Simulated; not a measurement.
# Ni on the Mg site in MgH₂: how the atoms around it move

Ni on the Mg site in MgH₂, a crystal with space group P4₂/mnm: neutral, in a supercell of 72 atoms whose total spin moment was set to 2 μB. The atoms were relaxed with PBEsol+U.

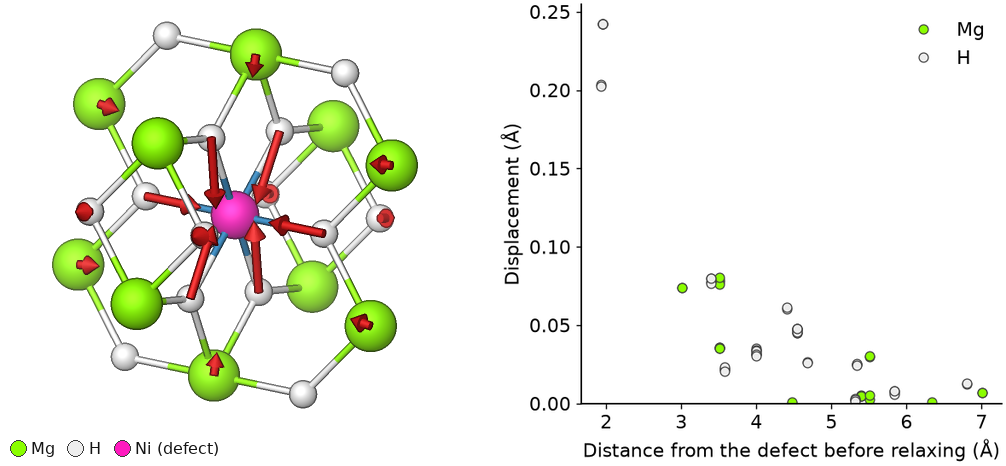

Left: the surroundings of the defect before relaxing, with arrows 6 times as long as the displacements. Right: how far each other atom moves.

The nearest neighbours of the Ni atom are six H. Their distance from it shrinks from 1.94 to 1.72 Å on average. The largest displacement of another atom is 0.24 Å; beyond 4.5 Å, half the shortest distance between a defect and its periodic image, no atom moves by more than 0.05 Å.

Measured cost: 61 s on 4 threads of Arm Neoverse V1, shared host (relaxation of atoms, PBEsol+U, spin-polarised, Mg23NiH48, 72 atoms, k-mesh 1×1×1, cutoff 420 eV).
